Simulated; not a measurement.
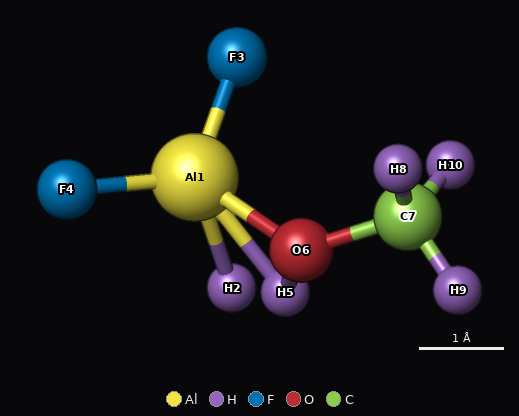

Fig. 1: The input geometry (ball-and-stick view, seen at a tilt; atoms are numbered from 1 in the order of the input). Sticks mark near contacts.

Single-point calculation, with input and output: CH₅AlF₂O

CH₅AlF₂O, computed with RKS PBE0-D4/def2-TZVPP.

The geometry is a transition state. The reaction was set up to form Al1–O6 and H2–H5 and to break Al1–H2 and H5–O6 (atoms counted from 1 in the order of the input); sticks are drawn by distance alone. The geometry comes from this level: PBE0-D4/def2-TZVP.

### The input
```yaml
crystal:
  periodic: [false, false, false]
  atoms:
    - {symbol: Al, position_ang: [-1.435806, 0.202713, -0.201901]}
    - {symbol: H, position_ang: [-1.409535, -1.302494, 0.690448]}
    - {symbol: F, position_ang: [-1.394943, -0.059492, -1.825337]}
    - {symbol: F, position_ang: [-2.513950, 1.269591, 0.420679]}
    - {symbol: H, position_ang: [-0.455546, -0.886761, 0.796258]}
    - {symbol: O, position_ang: [0.192710, 0.157157, 0.554948]}
    - {symbol: C, position_ang: [1.497700, 0.149212, -0.004283]}
    - {symbol: H, position_ang: [1.766163, 1.166445, -0.293443]}
    - {symbol: H, position_ang: [2.204799, -0.201057, 0.748645]}
    - {symbol: H, position_ang: [1.548408, -0.495217, -0.886014]}
basis:
  gaussian: {orbitals: def2-TZVPP}
hamiltonian: {xc: pbe0, dispersion: d4}
output: {orbitals: {seedname: orbitals}}
```

Launch command:
```bash
dft run in.yaml --threads 4 --pin off --events-out ev --progress --plain --max-ram 9574MiB
```

### The program's output
```
Functional definition: PBE0
  name "PBE0"
  cite "Adamo & Barone, J. Chem. Phys. 110, 6158 (1999) doi:10.1063/1.478522"
  cite "Perdew, Burke & Ernzerhof, Phys. Rev. Lett. 77, 3865 (1996) doi:10.1103/PhysRevLett.77.3865"
  parent pbe
  parameter a = 0.25
  parameter kappa = 0.804
  parameter beta = 0.06672455060314922
  exchange = (1 - a)*pbe_x(kappa = kappa, mu = beta*pi^2/3) + a*exact_x
  correlation = pbe_c(beta = beta)
1238 factors; their error is unknown
mean field evaluation 1: about -15184.7037 eV, gradient 6.9e1 eV
mean field evaluation 2: about -15173.9429 eV, gradient 1.1e2 eV
mean field evaluation 4: about -15192.2130 eV, gradient 4.4e0 eV
mean field evaluation 8: about -15192.2705 eV, gradient 4.3e-1 eV
mean field evaluation 16: about -15192.2707 eV, gradient 5.3e-5 eV
mean field -15192.27070750 eV, -558.3056508096 hartree, gradient 5.3e-5 eV, S^2 0.000000; 0 other end points of the search recorded, 0 dependent functions left out
reference -15192.27074078 eV, -558.3056520327 hartree; 25, 25 occupied and 211, 211 virtual orbitals, 1238 factors
Total energy: -15192.40251033 eV, -558.3104944743 hartree
```

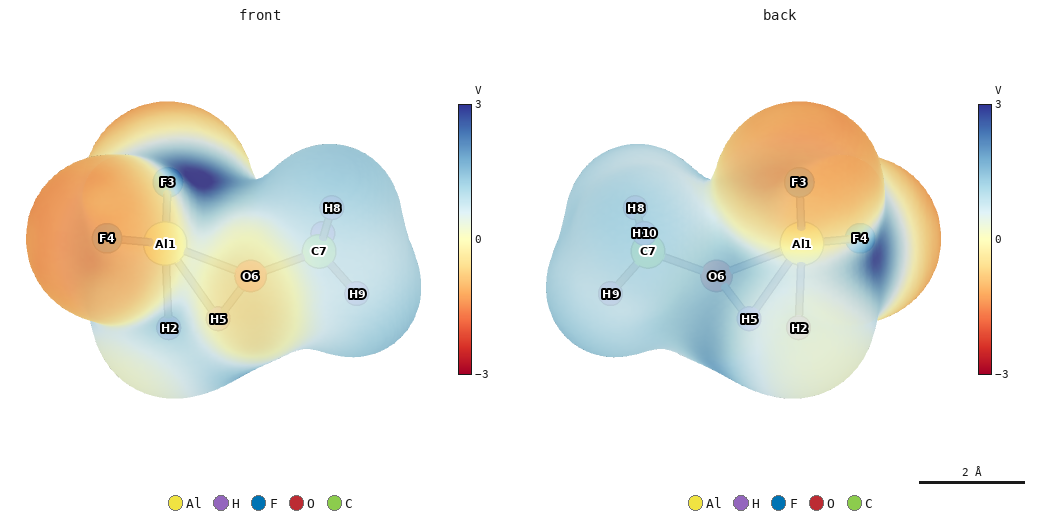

Fig. 2: The electrostatic potential painted on the density surface at 0.002 e/bohr³, seen face on and from behind; red is negative and blue positive.

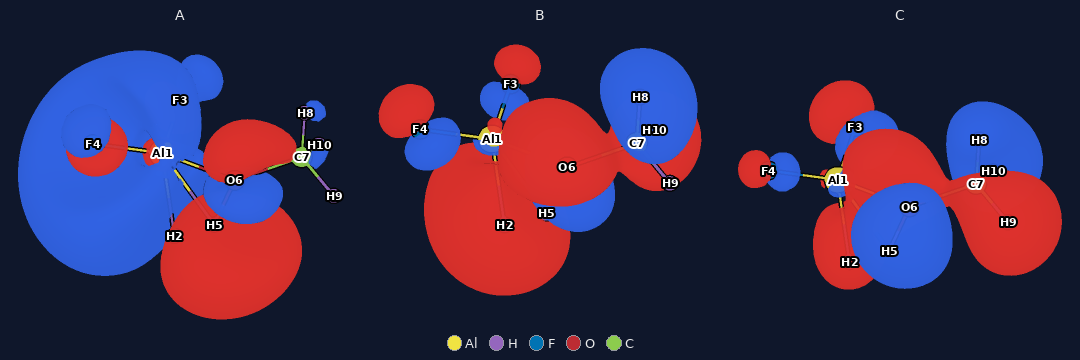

Fig. 3: Three frontier orbitals at ±0.06 Å⁻³ᐟ² (red and blue are the two phases). C is the HOMO−1 (−9.86 eV). By Hirshfeld shares it lies mainly on O6 (50 %), C7 (20 %) and H9 (10 %). B is the HOMO (−8.87 eV). Its weight (Hirshfeld) is mainly on O6 (35 %), H2 (25 %), Al1 (10 %) and C7 (10 %). A is the LUMO (0.03 eV). By Hirshfeld shares it lies mainly on Al1 (50 %), H5 (15 %) and H2 (10 %). The HOMO–LUMO gap is 8.90 eV between the orbital energies.

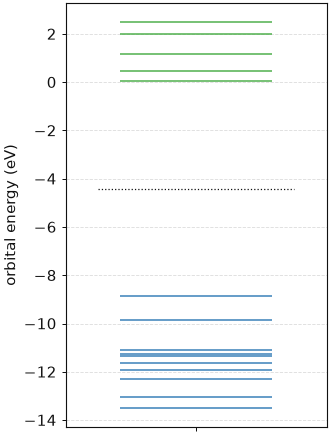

Fig. 4: Orbital energies near the frontier; the dotted line parts filled from empty levels, and levels within 0.02 eV of each other stand side by side. Highest filled −8.87 eV, lowest empty 0.03 eV, 8.90 eV apart.

### Summary

| quantity | value |
| --- | --- |
| outcome | converged |
| total energy | −15192.4025 eV |
| mean-field energy | −15192.2707 eV |
| dispersion energy | −0.1318 eV |
| SCF solution under orbital rotations | stable |
| HOMO | −8.87 eV |
| LUMO | 0.03 eV |
| hardware | 4 threads of Arm Neoverse N1, 23 GiB of memory available, shared host |
| wall time | 3.7 s (CPU time 14 s) |
| peak memory | 0.52 GiB |
